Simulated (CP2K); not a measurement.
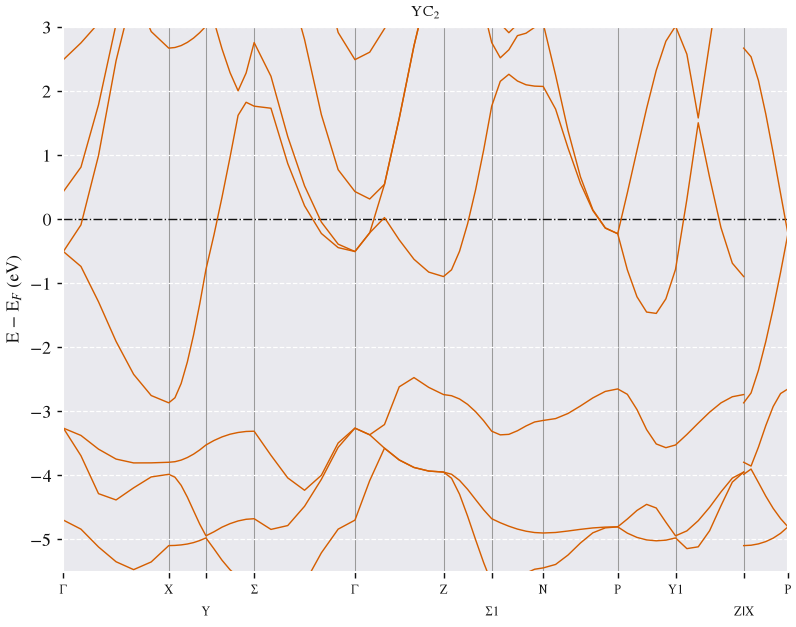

Band structure. Energies are counted from the Fermi level. The path has few k points, so lines between them are rough.

Question: What lattice type does the k path imply?

Answer: A body-centred tetragonal lattice: the path Γ–X–Y–Σ–Γ–Z–Σ1–N–P–Y1–Z|X–P runs through the special points of its Brillouin zone.

System: YC₂, space group I4/mmm, 3 atoms in the primitive cell.

Space group I4/mmm (No. 139). a = 3.677 Å, b = 3.677 Å, c = 6.188 Å, α = 90.00°, β = 90.00°, γ = 90.00°
```
atom  site  symmetry       x       y       z
   Y    2a     4/mmm  0.0000  0.0000  0.0000
   C    4e       4mm  0.5000  0.5000  0.1049
```

CP2K 2026.2; PBEsol, POTENTIAL_UZH Y GTH-PBE-q11, C GTH-PBE-q4; TZVP-MOLOPT-PBE-GTH basis, no spin polarisation, no spin-orbit coupling, 10×10×10 k mesh, Fermi-Dirac smearing of 0.05 eV.

Question: Metal, semiconductor or insulator?

Answer: A metal: bands cross the Fermi level along this path.

The potentials were made for another functional. The basis of atomic orbitals isn't converged, which shifts gaps and empty levels. The k mesh is thin for a metal, so its Fermi level is uncertain. Bands are joined in order of energy, so crossings between the computed points show as kinks or gaps. In reduced coordinates of the cell that was run, X is (0, 0, 0.5), Y is (−0.177, 0.177, 0.5), Σ is (−0.338, 0.338, 0.338), Z is (0.5, 0.5, −0.5), Σ1 is (0.338, 0.662, −0.338), N is (0, 0.5, 0), P is (0.25, 0.25, 0.25) and Y1 is (0.5, 0.5, −0.177).

The PBEsol band structure behind this (3 atoms in its input) took 2 min of wall time on one thread of Arm Neoverse V2. The command was `OMP_NUM_THREADS=1 cp2k.psmp -i yc2_bands.inp -o yc2_bands.out`. The host was shared, so the time is rough.
